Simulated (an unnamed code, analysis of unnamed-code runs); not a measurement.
# Li2ZnCl4 (Fd-3m): H_i (bond centre, by Cl), q = 0, part 2 of 2

How does the lattice of Li2ZnCl4 (Fd-3m) respond to H_i (bond centre, by Cl) at charge 0, and which states lie at the filling edge? The model is a cell of 56 host atoms with 1 H put in.

unnamed code; plane-wave PAW DFT, PBEsol; relaxation and single points of a defect supercell.

So far: The starting structure; Geometry, PBEsol.

### Step 2. Geometry, PBEsol (continued)

Level of this step: plane-wave PAW DFT, PBEsol; relaxation of all atoms of a defect supercell; PAW set soft_1 (unnamed code).

The steps of the relaxation:

| step | energy less that of the first step (eV) | largest force component (eV/Å) |
| --- | --- | --- |
| 1 | 0.0000 | 13.2870 |
| 2 | -3.7826 | 6.0869 |
| 3 | -5.6736 | 2.1806 |
| 4 | -6.2029 | 0.4259 |
| 5 | -6.2465 | 0.0552 |
| 6 | -6.2480 | 0.0182 |
| 7 | -6.2482 | 0.0033 |

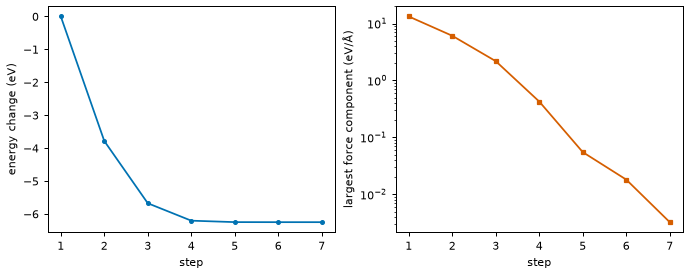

Energy and largest force along the relaxation.

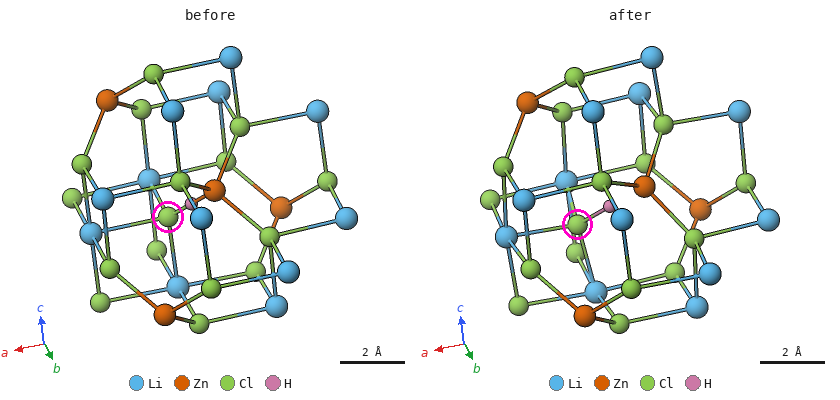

Before and after: the atoms that start within 5 Å of the centre. Cl26, which moves most, is ringed if it is among them.

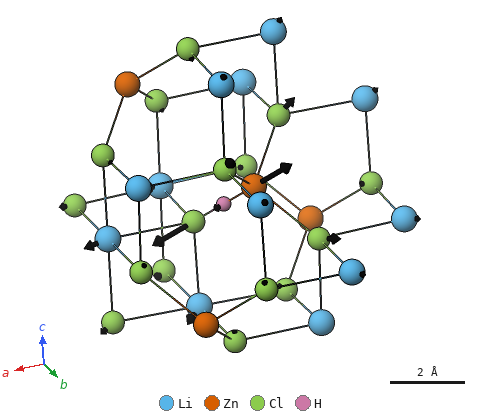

Displacements in the relaxation from the typed sites near the centre, exaggerated; the longest in the cell stands for 0.54 Å.

The atoms that moved most (Å, from the sites as typed, ahead of the random displacement):

| atom | dx | dy | dz | length |
| --- | --- | --- | --- | --- |
| Cl26 | 0.309 | -0.310 | -0.309 | 0.536 |
| Zn22 | -0.278 | 0.277 | 0.277 | 0.480 |
| Li1 | 0.070 | -0.154 | -0.070 | 0.183 |
| Li6 | 0.069 | -0.070 | -0.154 | 0.183 |
| Li12 | 0.154 | -0.069 | -0.070 | 0.183 |
| Cl50 | -0.121 | 0.121 | 0.021 | 0.172 |
| Cl54 | -0.121 | 0.021 | 0.121 | 0.172 |
| Cl34 | -0.022 | 0.120 | 0.120 | 0.172 |

The largest force component ends at 0.0033 eV/Å, within the tolerance of 0.01 eV/Å. The energy fell by 6.25 eV, counted from the randomly displaced start.

Neighbours of H57 at the end:

| atom | distance (Å) |
| --- | --- |
| Cl26 | 1.582 |
| Zn22 | 1.710 |
| Cl54 | 3.087 |
| Cl50 | 3.087 |
| Cl34 | 3.088 |
| Li6 | 3.403 |
| Li1 | 3.404 |
| Li12 | 3.404 |

### Step 3. Levels and charges at this geometry

This run also reports how far each state near the gap is spread, and the spin density at the nuclei.

File q0_M1.point/input.yaml:

```yaml
crystal:
  checkpoint: "../q0_M1.relax_smeared.run"
  host: checkpoint
basis:
  ecutwfc: 420
  xc_grid: 2
hamiltonian:
  xc: pbesol
  pseudopotentials: { kind: paw, paw: { folder: soft_1 }, xc_functional: pbe }
kpoints:
  mp_grid: { grid: [1, 1, 1] }
magnetization:
  spin_polarized: true
  initial_magnetization: 1
  spin_locking: { lock_magnetization: hard }
scf:
  occupations: { method: fermi_dirac, width: 0.01 }
  max_iter: 100
output:
  forces: true
  eigenvalues: true
  charged_corrections:
    epsilon: 3.24
    static_epsilon: 8.04
    defect_position: [0.314138, 0.685862, 0.685862]
  eigenstates: { localisation: true }
  populations: true
  efg: {}
  band_densities: [{ bands: [v1, v1] }, { bands: [c1, c1] }]
  write_density: true
  write_potential: true
  volumetric_format: npy
checkpoint:
  read: "../q0_M1.relax_smeared.run"
  write: "../q0_M1.point.run"
  compress: false
  write_wavefunctions: false
  write_every: 100000
```

The run is started by

```bash
$ dft run input.yaml --threads 4 --pin off --max-ram 7536MiB --backend cpu --events-out ev --progress --plain --runs-dir out
```

Numbers of over 12 decimals in the logs are rounded to 6 here.

The log of the run:

```text
[...]
crystal.checkpoint: the structure is that of <dir>, a `relax` run, at its step 7: its result, under pbesol at a charge of 0 e; 57 atoms read, 0 with a starting moment; crystal.structure_sha256 for this input is
[...]
Crystal: 57 atoms, lattice volume = 1071.315 Å³
Basis set: ecut = 420 eV, 20863 PW (Γ), exchange–correlation on 144×144×144 points (8 copies of the dense FFT grid, shifted against one another)
Bands: 242, of which v1, the nominal top of the filled ones, is band 185 counted from 1 (184 counted from 0)
Symmetry: 1 space group operations
[...]
k-points: 1
[...]
Stability of the state it starts from, as read at its close in the collinear treatment: not read negative (Ritz values of 1 − χ₀K, real part plus size of imaginary part, from 1.1 to 1.3, by its mixing steps under no symmetry); [...]
Starting moments: Σ|m| = 1 μB on 57 of 57 sites; this step starts from the density that it was given
[...]
SCF iter   1: F=—  HF=-63539.793249 eV  |F-HF|=—  |Δ(HF+E_count)|=         —  Δρ=5.01e-7 (↑4.59e-7 ↓5.01e-7)  dr2=1.32e-8  dr2_m=1.61e-10  M=1.000 μB ∫|m|=1.061 μB  β_m=0.30  ethr=1.13e-11  ⟨swp⟩=5.0  Hψ=1181  notcnv=0
[...]
SCF iter   2: F=-63539.793249 eV  HF=-63539.793249 eV  |F-HF|=1.03e-9  |Δ(HF+E_count)|=  4.07e-10  Δρ=3.38e-7 (↑3.37e-7 ↓3.38e-7)  dr2=7.85e-9  dr2_m=8.81e-11  M=1.000 μB ∫|m|=1.061 μB  ethr=3.58e-12  ⟨swp⟩=7.0  Hψ=2320  notcnv=0
SCF 1 converged in 2 iterations: F = -63539.793249 eV  dr2 = 7.85e-9
[...]
SCF converged after 2 iterations
[...]
Magnetization: 1.0000 μB (185.0000 up, 184.0000 down)
Absolute magnetization: 1.0709 μB (∫|ρ↑−ρ↓|, with the PAW one-centre terms)
[...]
Per-site moments (μB) at R_I (Å): [(0.00123397, 0.989954), (0.00119585, 1.016859), (0.000152144, 1.036335), [... 54 left out ...]
Free energy (F): -63539.793249 eV
[...]
Internal energy: -63539.793249 eV  (E = F + TS)
E sigma→0 (E₀):  -63539.793249 eV
Fermi energy:    4.761645 (↑ 5.400193, ↓ 3.659218) eV
[...]
--- Forces (eV/Å), atoms counted from 1 ---
  atom   1  Li    -0.00015841    -0.00013941     0.00002223
  atom   2  Li     0.00014180     0.00035320    -0.00070254
  [... 3 atoms left out ...]
  atom   6  Li     0.00013534     0.00012054    -0.00035985
  [... 5 atoms left out ...]
  atom  12  Li     0.00066888     0.00004614     0.00002858
  [... 9 atoms left out ...]
  atom  22  Zn    -0.00061708     0.00015836     0.00001049
  [... 3 atoms left out ...]
  atom  26  Cl     0.00163592    -0.00195085    -0.00195193
  [... 7 atoms left out ...]
  atom  34  Cl     0.00325446     0.00134848     0.00138350
  [... 9 atoms left out ...]
  atom  44  Cl    -0.00015296    -0.00063044    -0.00001704
  [... 5 atoms left out ...]
  atom  50  Cl    -0.00075372     0.00050268    -0.00237844
  [... 3 atoms left out ...]
  atom  54  Cl    -0.00076310    -0.00252804     0.00076189
  [... 2 atoms left out ...]
  atom  57  H     -0.00130700     0.00153549     0.00153229
  max |Σ_I F_I| component: 3.22e-5 eV/Å
--- PAW observables at the nuclei: V_zz in 10²¹ V/m², potentials from the cell's mean, atoms counted from 1 ---
  atom   1  Li V_zz =    +0.048661   η = 0.8397   by run symmetry: allowed
            electrostatic potential = -165.836684 V   contact ρ = 92.884314 e/Å³   contact ρ_s (e/Å³): all electrons +0.002681, valence +0.002675
  [... 8 lines on atoms farther from the defect left out ...]
  atom   6  Li V_zz =    +0.048637   η = 0.8390   by run symmetry: allowed
[...]
atom  12  Li V_zz =    +0.048611   η = 0.8381   by run symmetry: allowed
[...]
atom  22  Zn V_zz =    +2.546305   η = 0.0004   by run symmetry: allowed
[...]
atom  26  Cl V_zz =   +18.113640   η = 0.0002   by run symmetry: allowed
[...]
atom  34  Cl V_zz =   +11.843574   η = 0.0237   by run symmetry: allowed
[...]
atom  44  Cl V_zz =   +12.075449   η = 0.0363   by run symmetry: allowed
[...]
atom  50  Cl V_zz =   +11.840101   η = 0.0237   by run symmetry: allowed
[...]
atom  54  Cl V_zz =   +11.839820   η = 0.0237   by run symmetry: allowed
[...]
atom  57  H  V_zz =    +0.897020   η = 0.0001   by run symmetry: allowed
[...]
--- Band table (eV) ---
[...]
--- Löwdin populations: 57 sites ---
  site symbol       q [e]    m [muB]
     0     Li      2.3502     0.0008
     1     Li      2.3513     0.0008
  [... 3 atoms left out ...]
     5     Li      2.3502     0.0008
  [... 5 atoms left out ...]
    11     Li      2.3502     0.0009
  [... 9 atoms left out ...]
    21     Zn     10.7012     0.1267
  [... 3 atoms left out ...]
    25     Cl      7.3306     0.2568
  [... 7 atoms left out ...]
    33     Cl      7.5860     0.0448
  [... 9 atoms left out ...]
    43     Cl      7.5972     0.0000
  [... 5 atoms left out ...]
    49     Cl      7.5860     0.0449
  [... 3 atoms left out ...]
    53     Cl      7.5860     0.0449
  [... 2 atoms left out ...]
    56      H      1.1123     0.3416
  spilling = 0.006808 (of n_electrons = 369.000000)
--- Band densities, each state counted as filled ---
  window                                       electrons  max residual (eV)  cut levels
  bands: [v1, v1]                    1.000000 + 1.000000             2.3e-5           0
  bands: [c1, c1]                    1.000000 + 1.000000             1.3e-5           0
```

The job ended after 28 s (4 threads of Arm Neoverse N1, shared host; peak memory 1.6 GiB; 1.7 min of CPU time).

States next to the filling edge at the first k-point, on the run's own zero (eigenstates.tsv). The participation number counts the atoms that a state is spread over, of 57; bands count from 0.

| spin | band | energy (eV) | occupation | participation | largest share on | share |
| --- | --- | --- | --- | --- | --- | --- |
| down | 178 | 1.937 | 1.00 | 17.9 | Cl42 | 0.12 |
| down | 179 | 1.996 | 1.00 | 16.5 | Cl51 | 0.16 |
| down | 180 | 1.996 | 1.00 | 16.5 | Cl33 | 0.12 |
| down | 181 | 2.162 | 1.00 | 37.0 | Cl25 | 0.05 |
| down | 182 | 2.162 | 1.00 | 37.0 | Cl27 | 0.05 |
| down | 183 | 2.179 | 1.00 | 35.7 | Cl33 | 0.04 |
| down | 184 | 5.136 | 0.00 | 6.2 | H57 | 0.28 |
| down | 185 | 6.417 | 0.00 | 19.3 | Zn17 | 0.10 |
| down | 186 | 7.067 | 0.00 | 19.7 | Zn21 | 0.10 |
| down | 187 | 7.989 | 0.00 | 12.6 | Zn22 | 0.20 |
| down | 188 | 8.125 | 0.00 | 8.5 | Zn20 | 0.28 |
| up | 179 | 1.988 | 1.00 | 15.6 | Cl51 | 0.15 |
| up | 180 | 1.988 | 1.00 | 15.5 | Cl33 | 0.13 |
| up | 181 | 2.156 | 1.00 | 36.6 | Cl25 | 0.05 |
| up | 182 | 2.156 | 1.00 | 36.6 | Cl27 | 0.05 |
| up | 183 | 2.172 | 1.00 | 35.5 | Cl33 | 0.04 |
| up | 184 | 4.387 | 1.00 | 5.5 | H57 | 0.29 |
| up | 185 | 6.413 | 0.00 | 19.6 | Zn17 | 0.10 |
| up | 186 | 6.957 | 0.00 | 19.8 | Zn21 | 0.11 |
| up | 187 | 7.958 | 0.00 | 11.5 | Zn22 | 0.23 |
| up | 188 | 8.124 | 0.00 | 8.6 | Zn20 | 0.28 |
| up | 189 | 8.125 | 0.00 | 8.6 | Zn19 | 0.23 |

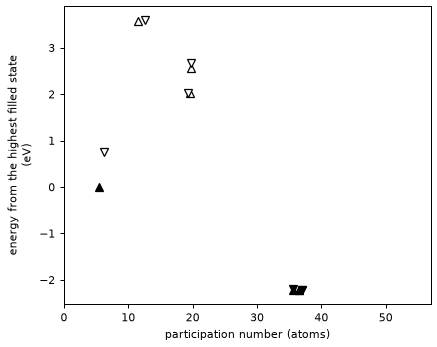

States next to the filling edge at the first k-point: energy against spread. Filled marks are occupied, open marks empty; triangles up and down are the spins.

Under PBEsol at the zone centre alone, the highest filled state is spin up, spread over 6 of 57 atoms, and the lowest empty one, 0.75 eV above it, is spin down, spread over 6 of 57 atoms.

Valence electrons by atom (Löwdin), nearest atoms first, with the excess over far atoms of the same element, which can also hold differences between inequivalent host sites (the log counts sites from 0):

| atom | distance from the centre (Å) | electrons | excess |
| --- | --- | --- | --- |
| H57 | 0.09 | 1.112 | - |
| Zn22 | 1.62 | 10.701 | 0.089 |
| Cl26 | 1.68 | 7.331 | -0.266 |
| Cl34 | 3.02 | 7.586 | -0.011 |
| Cl50 | 3.02 | 7.586 | -0.011 |
| Cl54 | 3.02 | 7.586 | -0.011 |
| Li12 | 3.48 | 2.350 | 0.000 |
| Li6 | 3.48 | 2.350 | 0.000 |

The largest moments in the atoms' spheres: H57 0.16, Cl26 0.10, Zn22 0.04, Cl50 0.04, Cl54 0.04, Cl34 0.04 μB.

Contact couplings A = (2/3) μ0 ge μB gN μN ρs / (2S h), for each element's most abundant magnetic isotope:

| atom | isotope | distance from the centre (Å) | contact spin density (e/Å³) | A (MHz) |
| --- | --- | --- | --- | --- |
| Zn22 | 67Zn | 1.62 | 10.4 | 431.6 |
| H57 | 1H | 0.09 | 0.621 | 411.3 |
| Cl26 | 35Cl | 1.68 | 2.51 | 163.0 |
| Cl50 | 35Cl | 3.02 | 0.611 | 39.7 |
| Cl54 | 35Cl | 3.02 | 0.611 | 39.7 |
| Cl34 | 35Cl | 3.02 | 0.611 | 39.7 |
| Zn23 | 67Zn | 6.38 | 0.855 | 35.5 |
| Zn24 | 67Zn | 6.38 | 0.855 | 35.5 |
| Zn21 | 67Zn | 6.38 | 0.854 | 35.5 |
| Cl51 | 35Cl | 4.59 | 0.256 | 16.7 |

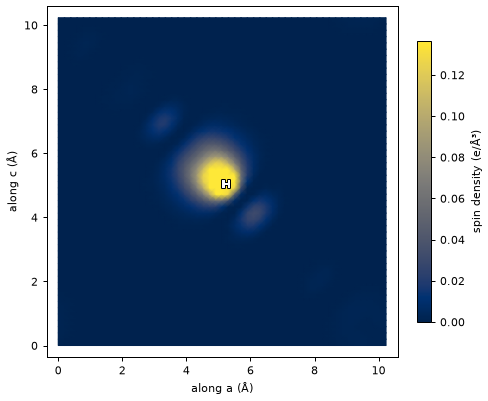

Spin density in the ac plane at fractional y = 0.686, through the centre, with atoms of H within 0.45 Å of it.

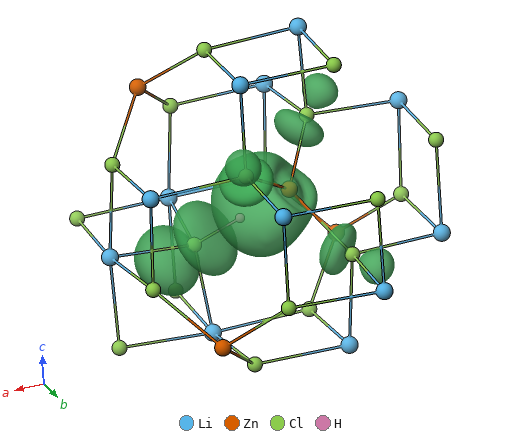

Surface of spin density = 0.013 e/Å³, which holds about 70 % of the integral of its size. Atoms within 5.5 Å of the centre are drawn.

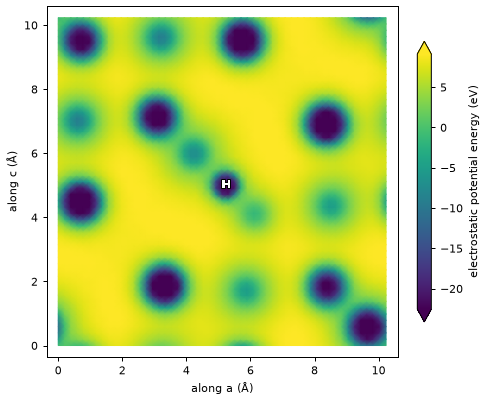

Electrostatic potential energy in the ac plane at fractional y = 0.686, through the centre, with atoms of H within 0.45 Å of it. With pseudopotentials it is smooth inside the atoms' cores, unlike the true potential.

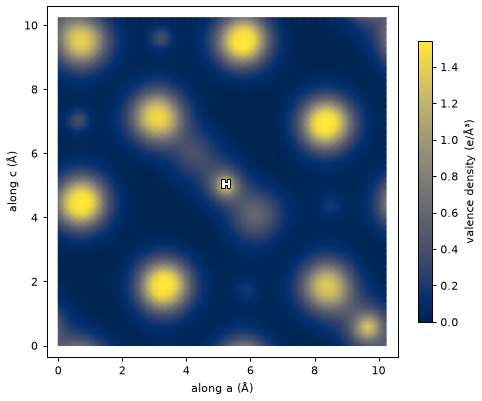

Valence density in the ac plane at fractional y = 0.686, through the centre, with atoms of H within 0.45 Å of it. It is the smooth field of the valence electrons, not physical close to the nuclei.

From the caveats of place-levels on the PBEsol run of this state at the zone centre alone, each cut to its opening words:

- charge 0 (1 μB): its only k-point is the zone centre, where a defect's energies can be off by tenths of an eV or more
- charge 0 (1 μB): its displacements don't fall off away from the defect: farther atoms stand 0.019 Å off the host's places

### Step 4. What came out

```yaml
charge: 0
total_moment: 1.00 μB, locked in the input
energy_gained_in_the_first_finished_relaxation_of_this_state_as_set_up: 6.25 eV, from the start as set up
largest_displacement_from_the_places_given_at_the_start: 0.54 Å
neighbours_of_h57: Cl 1.58, Zn 1.71, Cl 3.09, Cl 3.09, Cl 3.09, Li 3.40, Li 3.40, Li 3.40 Å
highest_filled_state_at_the_first_k_point: spin up, spread over 6 of 57 atoms
lowest_empty_state_at_the_first_k_point: 0.75 eV above it, spin down, spread over 6 of 57 atoms
largest_contact_hyperfine_coupling: 432 MHz (67Zn, Zn22)
```

What this shows: At charge 0 the cell relaxes by 6.25 eV from its start (a figure that depends in part on that start) in its first finished relaxation; after the last one (PBEsol) atoms stand up to 0.54 Å from the places given at the start; at the first k-point the highest filled state is spread over 6 of 57 atoms and the lowest empty one lies 0.75 eV above it. place-levels (PBEsol) holds charge 0 at 1 μB, and puts (+1/0) at 3.19 eV above the valence top, with a gap of 4.19 eV. The energy fell by 6.248 eV from the randomly displaced start; against the sites as typed, Cl26 ends farthest off, by 0.54 Å. Limits: sampling at the zone centre alone can move energies of charged and open-shell states by tenths of an eV or more in cells of this size; PBEsol makes the gap too small and tends to spread out bound carriers.

[Logs are printed without paths, hosts, clocks, repeated set-up lines and the standing remarks that a program may print on its own settings, such as how far it seeks lower states.]

[Hosts, paths, dates, database ids (printed as entryN), source tags and the programs' standing remarks are cut or masked in the printed files.]

[A defect's name tells the site on which it was built; relaxed atoms can leave that site.]

[For some hosts the program warned that the k-mesh of the response run may be too coarse for force constants and the static dielectric constant; such warnings are not shown here.]
